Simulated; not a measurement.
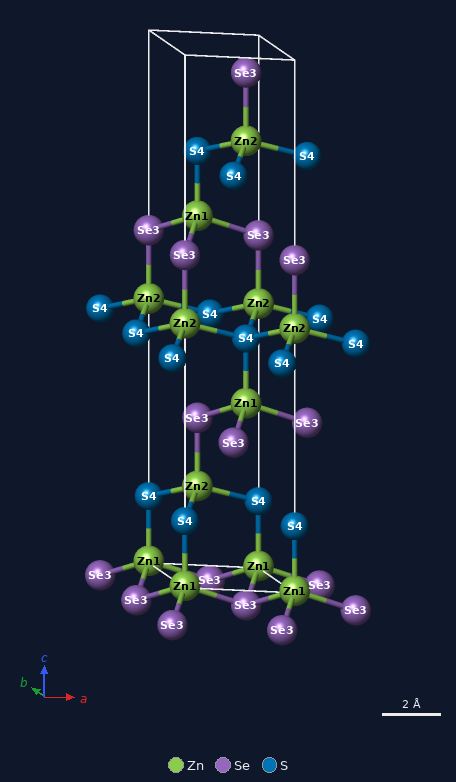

*The structure (ball-and-stick view of the cell 3 times as large as that of the calculation, set on its symmetry axes, seen slightly off an axis; bonded neighbours outside the cell are drawn too; atoms are numbered from 1 in the order of the input).*

Near neighbours in the crystal (not all of them lie inside the picture): Zn has 1 S at 2.33 Å and 3 Se at 2.42 Å; Zn has 3 S at 2.37 Å and 1 Se at 2.45 Å; Se has 4 Zn at 2.42 to 2.45 Å; S has 4 Zn at 2.33 to 2.37 Å.

Run report: Zn$_{2}$SeS, single-point calculation

System: Zn$_{2}$SeS (R3m, 4 atoms in the cell).
Method: DFT PBE, scalar-relativistic, plane waves, PAW, no spin polarisation.

The structure derives from a Materials Project entry. Figures and captions count atoms from 1; the log counts them from 0 in places.

## Log
```
Engine: dft, aarch64-unknown-linux-gnu
Pseudopotentials: kind: paw
Pseudopotential: Zn, paw, valence charge 12, recommended cutoff 420 eV (normal), Zn.paw
Pseudopotential: Se, paw, valence charge 16, recommended cutoff 420 eV (normal), Se.paw
Pseudopotential: S, paw, valence charge 6, recommended cutoff 420 eV (normal), S.paw
Functional definition: PBE
  parameter kappa = 0.804
  parameter beta = 0.06672455060314922
  exchange = pbe_x(kappa = kappa, mu = beta*pi^2/3)
  correlation = pbe_c(beta = beta)
Crystal: 4 atoms, lattice volume = 84.411 Å³
Basis set: ecut = 500 eV, 2135 PW (Γ), exchange–correlation on 100×100×100 points (8 copies of the dense FFT grid, shifted against one another)
Bands: 28, of which v1, the nominal top of the filled ones, is band 23 counted from 1 (22 counted from 0)
Symmetry: 6 space group operations
Space group: R3m (ITA 160), of the structure as read, at distance tolerance 4.4e-5 Å
k-points: 85 of 729 (time reversal used)
Non-local potential: Zn, projectors of the file, l = 0: 2, l = 1: 2, l = 2: 3, l = 3: 1
Non-local potential: Se, projectors of the file, l = 0: 2, l = 1: 2, l = 2: 3, l = 3: 1
Non-local potential: S, projectors of the file, l = 0: 2, l = 1: 2, l = 2: 2
PAW form: soft (Blöchl's): semilocal exchange-correlation on the pseudo side does not see the compensation charge
PAW one-centre angular grid: Zn, 590 points (default); XC on 64 Gauss nodes
PAW one-centre angular grid: Se, 590 points (default); XC on 64 Gauss nodes
PAW one-centre angular grid: S, 110 points (default); XC on 64 Gauss nodes
Initial density: superposition of atomic densities (neutral atoms: chi_scale 0, normalization atom), corrected by the library's trained network
Initial wavefunctions: pseudopotential atomic-orbital guess
Functional: x = pbe(κ = 0.804, μ = 0.2195149727645171), c = pbe(β = 0.06672455060314922)
SCF iter   1: F=—  HF=-13012.206501 eV  |F-HF|=—  |Δ(HF+E_count)|=         —  Δρ=7.20e-4  dr2=7.07e-4  ethr=1.77e-3  ⟨swp⟩=5.9  Hψ=11092  notcnv=0
preconditioner: auto → Resta (q_TF=auto, 2.466 Å⁻¹)  ε∞=5.9  [insulator: Δε(μ)=1.486 eV  Ē_g=10.921 eV  σ=0.050 eV  W_gap=1.00  n_scr=22 (ndim 8)  ℏωp=24.2 eV  f_vac=0.070  D(μ)=0.00/eV (n_scr^D=0)  ε∞_Penn≈5.9]
SCF iter   2: F=—  HF=-13012.206318 eV  |F-HF|=—  |Δ(HF+E_count)|=   1.84e-4  Δρ=4.72e-4  dr2=3.27e-4  ethr=1.54e-6  ⟨swp⟩=2.0  Hψ=5015  notcnv=0
SCF iter   3: F=—  HF=-13012.206353 eV  |F-HF|=—  |Δ(HF+E_count)|=   3.56e-5  Δρ=3.40e-4  dr2=7.33e-5  ethr=7.11e-7  ⟨swp⟩=2.0  Hψ=4250  notcnv=0
SCF iter   4: F=—  HF=-13012.206256 eV  |F-HF|=—  |Δ(HF+E_count)|=   9.70e-5  Δρ=1.06e-4  dr2=8.35e-6  ethr=1.59e-7  ⟨swp⟩=2.0  Hψ=4250  notcnv=0
SCF iter   5: F=—  HF=-13012.206257 eV  |F-HF|=—  |Δ(HF+E_count)|=   1.27e-6  Δρ=5.34e-5  dr2=2.68e-6  ethr=1.82e-8  ⟨swp⟩=2.0  Hψ=4250  notcnv=0
SCF iter   6: F=—  HF=-13012.206258 eV  |F-HF|=—  |Δ(HF+E_count)|=   3.86e-7  Δρ=2.21e-5  dr2=8.20e-7  ethr=5.83e-9  ⟨swp⟩=2.0  Hψ=4250  notcnv=0
SCF iter   7: F=—  HF=-13012.206258 eV  |F-HF|=—  |Δ(HF+E_count)|=   5.47e-7  Δρ=1.01e-5  dr2=1.36e-7  ethr=1.78e-9  ⟨swp⟩=2.1  Hψ=3219  notcnv=0
SCF iter   8: F=-13012.206258 eV  HF=-13012.206258 eV  |F-HF|=7.39e-10  |Δ(HF+E_count)|=   7.15e-8  Δρ=3.73e-6  dr2=9.81e-9  ethr=2.17e-10  ⟨swp⟩=7.1  Hψ=10852  notcnv=0
SCF 1 converged in 8 iterations: F = -13012.206258 eV  dr2 = 9.81e-9
  greatest PAW one-centre occupation: 1.000 electrons in one spin orbital (limit 2), on the Se atom at site 2 (counted from 0), in its partial waves of l = 2
SCF converged after 8 iterations
Free energy (F): -13012.206258 eV
Harris-Foulkes:  -13012.206258 eV  (|F-HF|=7.39e-10)
Internal energy: -13012.206258 eV  (E = F + TS)
E sigma→0 (E₀):  -13012.206258 eV
Fermi energy:    7.303907 eV
--- Per-component energies (eV) ---
  E_band       = -374.517247
  E_kinetic    = 488.541076
  E_local      = -6651.655704  (includes V_loc(G=0)·N_el)
  E_nonlocal   = 661.780069
  E_hartree    = 2999.088105
  E_xc         = -476.041323
  E_vxc        = -290.025761  (∫ρ·V_xc dr)
  E_paw        = -6168.283636  (= ΣΔE_a)
  E_vpaw       = -581.332901  (= ΣTr[D̂ρ^β])
  E_aug_tail   = -0.000293  (compensation charges beyond the density's cutoff)
  E_ewald      = -3865.634553
  E_smearing   = -0.000000  (= −TS)
  E_closure    = -0.000000  (closes the sum)
  Σ components = -13012.206258   (vs F -13012.206258, Δ=0.00e0)
--- Forces (eV/Å), atoms counted from 1 ---
  atom   1  Zn     0.00000000    -0.00000000     0.02452629
  atom   2  Zn     0.00000000     0.00000000    -0.01659631
  atom   3  Se     0.00000000     0.00000000    -0.03965537
  atom   4  S      0.00000000    -0.00000000     0.03172625
  max |Σ_I F_I| component: 8.51e-7 eV/Å
--- Stress (GPa, compression-positive) ---
        2.246895       0.000000       0.000000
        0.000000       2.246895      -0.000000
        0.000000      -0.000000       2.297554
  P = ⅓ Tr σ = 2.2638 GPa (22.638 kbar)
--- Band table (eV; the first three rows and the last of 85) ---
  k-point 0: bands = ["-40.2167", "-40.2123", "-40.2123", "-40.2041", "-40.2041", "-6.8369", "-5.9704", "-0.1143", "-0.1143", "-0.0740", "0.0813", "0.0813", "0.3280", "0.3280", "0.4343", "0.4343", "0.5488", "1.0964", "5.3732", "5.3732", "6.3609", "6.5578", "6.5578", "8.0488", "9.3897", "12.4478", "12.4478", "12.5086"]
  k-point 1: bands = ["-40.2167", "-40.2123", "-40.2123", "-40.2041", "-40.2040", "-6.7566", "-5.9307", "-0.1143", "-0.0950", "-0.0602", "0.0807", "0.0992", "0.3133", "0.3279", "0.4118", "0.4331", "0.5547", "1.2382", "4.7729", "5.2471", "5.6565", "6.2157", "6.3534", "8.8198", "10.0449", "12.1500", "12.6033", "12.7586"]
  k-point 2: bands = ["-40.2166", "-40.2124", "-40.2123", "-40.2041", "-40.2039", "-6.5349", "-5.8344", "-0.1076", "-0.0453", "-0.0188", "0.0773", "0.1435", "0.2959", "0.3277", "0.3885", "0.4340", "0.5703", "1.5645", "3.7210", "4.3191", "4.9557", "5.7854", "5.8942", "9.8231", "10.7336", "11.7226", "12.5393", "13.4826"]
  k-point 84: bands = ["-40.2167", "-40.2123", "-40.2123", "-40.2041", "-40.2040", "-6.4060", "-6.3486", "-0.1015", "-0.0761", "-0.0441", "0.0427", "0.0905", "0.0987", "0.3093", "0.3096", "0.4267", "0.4282", "3.2332", "3.5441", "5.0318", "5.3424", "5.7863", "6.2105", "9.7758", "10.3928", "11.9687", "12.6882", "13.1160"]
--- Bader charges: 4 sites ---
  site symbol  charge [e]  shift [e]
     0     Zn      0.7705     0.0019
     1     Zn      0.8614     0.0020
     2     Se     -0.7476     0.0010
     3      S     -0.8842     0.0029
  estimated error of the sums over rays = 4.0e-4 e
```

This output came from the following input.

## Input
```yaml
crystal:
  lattice:
    - [1.9537496344, 1.1279978773, 6.383653157]
    - [-1.9537496344, 1.1279978773, 6.383653157]
    - [0.0, -2.2559957547, 6.383653157]
  atoms:
    - { symbol: Zn, position: [0.00374386, 0.00374386, 0.00374386] }
    - { symbol: Zn, position: [0.49637739, 0.49637739, 0.49637739] }
    - { symbol: Se, position: [0.62452694, 0.62452694, 0.62452694] }
    - { symbol: S, position: [0.12535081, 0.12535081, 0.12535081] }
basis:
  ecutwfc: 500
  fft_grid_basis: typed
kpoints:
  mp_grid: { grid: [9, 9, 9] }
hamiltonian:
  xc: pbe
scf:
  occupations: { method: gaussian, width: 0.05 }
output:
  forces: true
  stress: true
  eigenvalues: true
  bader: true
  write_density: true
  volumetric_format: npy
  elf: true
```

Run as:
```bash
dft run input.yaml --threads 1 --pin off --max-ram 2560MiB --backend cpu --events-out ev --progress --plain --runs-dir out
```

## Key numbers

```csv
quantity,value
outcome,converged
space group (tolerance 0.01 Å),R3m (160)
electrons treated,46
free energy,−13012.2063 eV
Fermi energy,7.304 eV
gap on the k-point mesh,1.49 eV
pressure,2.26 GPa
largest force (length of the vector),0.040 eV/Å
hardware,"1 thread of Arm Neoverse V1, 24 GiB of memory available, shared host"
wall time,78 s
peak memory,0.52 GiB
```
